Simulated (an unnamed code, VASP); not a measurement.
# Cross-check of MoS2 between VASP and the unnamed code

One calculation is typed for both programs; each brings its own data sets and cutoff. How far apart do they land? The cell comes out of the VASP series on this material, whose earlier steps may have relaxed, scaled or displaced it; both programs get it as it stands.

Program: the unnamed code. Level of theory: plane waves, with VASP 6.6.1 beside it; zone-centre phonons at PBEsol. Results are calculated unless marked as measured.

## 1. The structure

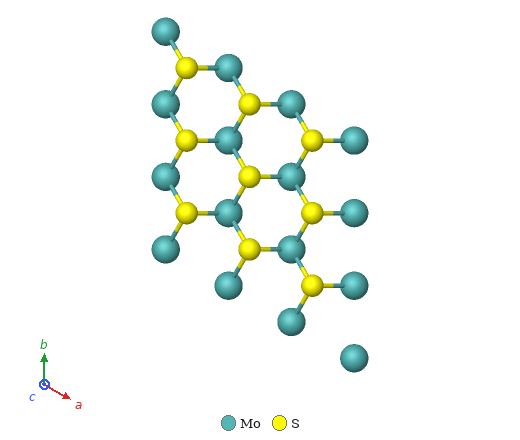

The cell as given, from above (molybdenum teal, sulfur yellow). 3×3×1 cells are drawn. Bonds to atoms that aren't drawn are left out. Some periodic images of atoms are drawn too.

## 2. The unnamed code: zone-centre phonons, PBEsol

The unnamed code runs on its default PAW (the set named soft_2) files.

Second derivatives magnify differences that forces hide, and they need a tight electronic threshold.

input.yaml reads:

```yaml
crystal:
  lattice:
    - [3.184125998, 0.0, 0.0]
    - [-1.592062999, 2.757534003, 0.0]
    - [0.0, 0.0, 17.3346]
  atoms:
    - { symbol: Mo, position: [0.0, 0.0, 0.0] }
    - { symbol: S, position: [0.333333333, 0.666666667, 0.0890605251] }
    - { symbol: S, position: [0.333333333, 0.666666667, 0.9109394749] }
hamiltonian:
  xc: pbesol
  pseudopotentials: { kind: paw }
kpoints:
  mp_grid: { grid: [14, 14, 4] }
scf:
  occupations: { method: fixed }
phonons:
  method: dfpt
  qpoints: [[0, 0, 0]]
  dielectric: true
  rigid_motions: translations
```

Launch:

```console
> dft run input.yaml --threads 4 --pin off --max-ram 9216MiB --backend cpu --events-out ev --progress --plain --runs-dir out
```

Numbers of over 12 decimals in the logs are rounded to 6 here.

Log:

```text
Engine: dft, aarch64-unknown-linux-gnu
Pseudopotentials: kind: paw
Pseudopotential: Mo, paw, valence charge 14, recommended cutoff 420 eV (normal), Mo.paw
Pseudopotential: S, paw, valence charge 6, recommended cutoff 420 eV (normal), S.paw
Functional definition: PBEsol
  exchange = pbesol_x
  correlation = pbesol_c
Crystal: 3 atoms, lattice volume = 152.204 Å³
Basis set: ecut = 420 eV, 3021 PW (Γ), exchange–correlation on 48×48×240 points (8 copies of the dense FFT grid, shifted against one another)
Bands: 17, of which v1, the nominal top of the filled ones, is band 13 counted from 1 (12 counted from 0)
Symmetry: 12 space group operations
k-points: 219 of 784 (irreducible under 2 space group operations, time reversal used)
Non-local potential: Mo, projectors of the file, l = 0: 3, l = 1: 2, l = 2: 2, l = 3: 1
Non-local potential: S, projectors of the file, l = 0: 2, l = 1: 2, l = 2: 2
PAW form: soft (Blöchl's): semilocal exchange-correlation on the pseudo side does not see the compensation charge
PAW frozen core: Mo, regenerated for the run's functional, and the local potential with it (the file was generated under x = pbe(κ = 0.804, μ = 0.219515), c = pbe(β = 0.066725))
PAW frozen core: S, regenerated for the run's functional, and the local potential with it (the file was generated under x = pbe(κ = 0.804, μ = 0.219515), c = pbe(β = 0.066725))
PAW one-centre angular grid: Mo, 590 points (default); XC on 64 Gauss nodes
PAW one-centre angular grid: S, 110 points (default); XC on 64 Gauss nodes
Initial density: superposition of atomic densities (neutral atoms: chi_scale 0, normalization atom), corrected by the library's trained network
Initial wavefunctions: pseudopotential atomic-orbital guess
Functional: x = pbesol(κ = 0.804, μ = 0.123457), c = pbesol(β = 0.046)
SCF iter   1: F=—  HF=-6670.122007 eV  |F-HF|=—  |Δ(HF+E_count)|=         —  Δρ=4.27e-3  dr2=3.43e-2  ethr=1.77e-3  ⟨swp⟩=6.2  Hψ=19884  notcnv=0  defer=394
preconditioner: auto → none  [insulator: Δε(μ)=1.568 eV  Ē_g=8.072 eV  n_scr=10 (ndim 8)  ℏωp=12.8 eV  f_vac=0.619  ε∞_Penn≈3.5]
SCF iter   2: F=—  HF=-6670.140681 eV  |F-HF|=—  |Δ(HF+E_count)|=   1.87e-2  Δρ=5.41e-3  dr2=1.31e-1  ethr=1.32e-4  ⟨swp⟩=3.7  Hψ=9560  notcnv=0  defer=438
SCF iter   3: F=—  HF=-6670.123635 eV  |F-HF|=—  |Δ(HF+E_count)|=   1.70e-2  Δρ=1.73e-3  dr2=5.59e-3  ethr=1.32e-4  ⟨swp⟩=3.0  Hψ=6095  notcnv=0  defer=438
SCF iter   4: F=—  HF=-6670.124640 eV  |F-HF|=—  |Δ(HF+E_count)|=   1.01e-3  Δρ=4.51e-4  dr2=1.09e-4  ethr=2.15e-5  ⟨swp⟩=2.2  Hψ=5254  notcnv=0  defer=438
SCF iter   5: F=—  HF=-6670.124789 eV  |F-HF|=—  |Δ(HF+E_count)|=   1.49e-4  Δρ=4.40e-5  dr2=2.55e-6  ethr=4.21e-7  ⟨swp⟩=2.1  Hψ=5943  notcnv=0  defer=438
SCF iter   6: F=—  HF=-6670.124734 eV  |F-HF|=—  |Δ(HF+E_count)|=   5.50e-5  Δρ=1.17e-5  dr2=9.71e-8  ethr=9.81e-9  ⟨swp⟩=2.3  Hψ=6920  notcnv=0  defer=252
SCF iter   7: F=—  HF=-6670.124735 eV  |F-HF|=—  |Δ(HF+E_count)|=   8.03e-8  Δρ=3.00e-6  dr2=7.44e-9  ethr=3.74e-10  ⟨swp⟩=2.3  Hψ=5963  notcnv=0  defer=256
SCF iter   8: F=—  HF=-6670.124735 eV  |F-HF|=—  |Δ(HF+E_count)|=   2.34e-8  Δρ=5.78e-7  dr2=3.27e-10  ethr=2.86e-11  ⟨swp⟩=2.5  Hψ=6792  notcnv=0  defer=256
SCF iter   9: F=-6670.124735 eV  HF=-6670.124735 eV  |F-HF|=7.82e-11  |Δ(HF+E_count)|=   1.45e-9  Δρ=1.17e-7  dr2=1.81e-11  ethr=1.00e-12  ⟨swp⟩=12.3  Hψ=30812  notcnv=0
SCF 1 converged in 9 iterations: F = -6670.124735 eV  dr2 = 1.81e-11
  greatest PAW one-centre occupation: 0.999 electrons in one spin orbital (limit 2), on the Mo atom at site 0 (counted from 0), in its partial waves of l = 0
NSCF: frozen V_eff on 1 k-points
DFPT response loops at Γ: preconditioner auto → none (the input reference at scf.mixing.eps_inf says where Resta's filter doesn't serve); β = 0.50; Broyden in place of MSR1
── the response to a field inside a basis, on 14×14×4 k-points: an SCF that follows is theirs, and a resumed run solves both again ──
Bands: 14, of which v1, the nominal top of the filled ones, is band 13 counted from 1 (12 counted from 0)
k-points: 112 of 784 (irreducible under 4 space group operations, time reversal used)
Initial density: handed on by an earlier stage of this run
Initial wavefunctions: pseudopotential atomic-orbital guess (no wavefunctions were taken with the density)
Eigensolver: Dense (112 Hₖ)
SCF iter   1: F=—  HF=-6670.119624 eV  |F-HF|=—  |Δ(HF+E_count)|=         —  Δρ=9.30e-5  dr2=2.25e-6  ethr=1.00e-1
preconditioner: auto → none  [insulator: Δε(μ)=1.564 eV  Ē_g=7.221 eV  n_scr=10 (ndim 8)  ℏωp=12.8 eV  f_vac=0.619  ε∞_Penn≈4.1]
SCF iter   2: F=—  HF=-6670.119625 eV  |F-HF|=—  |Δ(HF+E_count)|=   9.94e-7  Δρ=4.56e-5  dr2=6.59e-7  ethr=8.66e-9
SCF iter   3: F=—  HF=-6670.119626 eV  |F-HF|=—  |Δ(HF+E_count)|=   1.26e-6  Δρ=3.70e-5  dr2=6.40e-6  ethr=2.54e-9  recentre
SCF iter   4: F=-6670.119625 eV  HF=-6670.119625 eV  |F-HF|=1.23e-9  |Δ(HF+E_count)|=   8.92e-7  Δρ=3.08e-6  dr2=6.89e-9  ethr=2.54e-9
SCF 1 converged in 4 iterations: F = -6670.119625 eV  dr2 = 6.89e-9
DFPT response loops at Γ: mixed as the last ones told, above
SCF converged after 9 iterations
Free energy (F): -6670.124735 eV
Harris-Foulkes:  -6670.124735 eV  (|F-HF|=7.82e-11)
Internal energy: -6670.124735 eV  (E = F + TS)
E sigma→0 (E₀):  -6670.124735 eV
Fermi energy:    -0.241905 eV
--- Per-component energies (eV) ---
  E_band       = -429.619426
  E_kinetic    = 655.122687
  E_local      = -13094.719410  (includes V_loc(G=0)·N_el)
  E_nonlocal   = 201.311071
  E_hartree    = 6183.513302
  E_xc         = -375.067448
  E_vxc        = -403.728969  (∫ρ·V_xc dr)
  E_paw        = -4311.833226  (= ΣΔE_a)
  E_vpaw       = -154.631600  (= ΣTr[D̂ρ^β])
  E_aug_tail   = 0.000035  (compensation charges beyond the density's cutoff)
  E_ewald      = 4071.215056
  E_core_change = 0.333198  (= ΣΔE_core)
  E_smearing   = -0.000000  (= −TS)
  E_closure    = -0.000000  (closes the sum)
  Σ components = -6670.124735   (vs F -6670.124735, Δ=0.00e0)
--- Band table (eV; the first three rows and the last of 219) ---
  k-point 0: bands = [... 9 lower, -2.0165, -1.8880, -1.8880, -0.2419, 2.4606, 2.4606, 2.7729, 2.7729]
  k-point 1: bands = [... 9 lower, -2.0165, -1.8880, -1.8880, -0.2419, 2.4606, 2.4606, 2.7729, 2.7729]
  k-point 2: bands = [... 9 lower, -2.0165, -1.8880, -1.8880, -0.2419, 2.4606, 2.4606, 2.7729, 2.7729]
  k-point 218: bands = [... 9 lower, -3.5400, -3.1302, -1.8969, -0.8650, 1.8832, 2.5017, 2.8768, 4.3120]
--- Phonons (Γ-DFPT): 4 representative perturbations + reference, on 219 of 784 k-points (Σ response iterations 14) ---
  k mesh reduced under 2 symmetry operations, with k and −k counted as one. Each operation leaves every solved perturbation unchanged. A smaller set is not considered because the run solves the response to a homogeneous field
  ASR residual: 2.558e-4 → 0.000e0 eV/Å²; symmetrization residual: 8.933e-6 eV/Å²
  ASR residual per site (eV/Å²): 2.56e-4 5.17e-5 5.17e-5
  Γ frequencies (cm⁻¹): 0.00 0.00 0.00 281.78 281.78 379.67 379.67 404.53 465.64
  ε∞ (high-frequency dielectric tensor):
        6.007961     0.000000     0.000000
        0.000000     6.007961     0.000000
        0.000000     0.000000     1.411981
  ε⁰ (static dielectric tensor: ions relaxed, cell fixed):
        6.075398     0.000000     0.000000
        0.000000     6.075398    -0.000000
        0.000000    -0.000000     1.412526
  ε⁰ − ε∞ (ionic part):
        0.067437     0.000000     0.000000
        0.000000     0.067437    -0.000000
        0.000000    -0.000000     0.000544
  softest optical mode at Γ: 281.78 cm⁻¹; the repairs (sum rule, projections) moved no ω² at Γ by more than (1.19 cm⁻¹)²
  Born effective charges Z* (e; rows j = field, columns β = displacement):
    site 0:
        -1.07503   -0.00000    0.00000
        -0.00000   -1.07503    0.00000
         0.00000    0.00000   -0.11847
    site 1:
         0.53752    0.00000    0.00000
         0.00000    0.53752   -0.00000
         0.00000    0.00000    0.05923
    site 2:
         0.53752    0.00000   -0.00000
         0.00000    0.53752    0.00000
        -0.00000   -0.00000    0.05923
  Z* charge neutrality: 1.220e-3 e pre-enforcement
  solved inside a basis spanned on kpoints, on 14×14×4 k-points, its susceptibility summed on 18×18×4: ε∞ is read to err by 1.9e-2, Z* by 1.5e-2 e (field_mesh: kpoints solves on kpoints); Z* is corrected for what the basis lacks
  optical modes at Γ without the LO–TO term, one row a degenerate level:
      ω (cm⁻¹)  modes    IR ((D/Å)²/amu)
        281.78      2             0.0000
        379.67      2             1.3874
        404.53      1             0.0000
        465.64      1             0.0084
  optical modes at Γ + LO–TO along q̂ = [1.0000, 0.0000, 0.0000]:
      ω (cm⁻¹)  modes    IR ((D/Å)²/amu)
        281.78      2             0.0000
        379.67      1             0.6937
[...]
optical modes at Γ + LO–TO along q̂ = [0.0000, 1.0000, 0.0000]:
      ω (cm⁻¹)  modes    IR ((D/Å)²/amu)
[...]
379.67      1             0.6937
        381.79      1             0.6937
        404.53      1             0.0000
        465.64      1             0.0084
  optical modes at Γ + LO–TO along q̂ = [0.0000, 0.0000, 1.0000]:
      ω (cm⁻¹)  modes    IR ((D/Å)²/amu)
        281.78      2             0.0000
        379.67      2             1.3874
        404.53      1             0.0000
        465.73      1             0.0084
--- Phonons (arbitrary-q DFPT): 1 explicit q-point ---
  q = [0, 0, 0] (of the zone-centre solve; hermiticity 5.80e-7, symmetrization 5.66e-8): -0.00 0.00 0.00 281.78 281.78 379.67 379.67 404.53 465.64
  sum rule: each row above includes the acoustic sum rule's correction from the zone centre's row sums; it moved no ω² by more than (0.85 cm⁻¹)²
```

The job ended after 1.8 min (4 threads of Arm Neoverse V2, shared host; peak memory 2.4 GiB).

(Continued in part 2 of 3.)

[Lines on the potential files, build, host, timing and source positions are cut from VASP's logs without a mark.]

[Logs are printed without paths, hosts, clocks, repeated set-up lines and the standing remarks that a program may print on its own settings, such as how far it seeks lower states.]

[Hosts, paths, dates, database ids (printed as entryN), source tags and the programs' standing remarks are cut or masked in the printed files.]
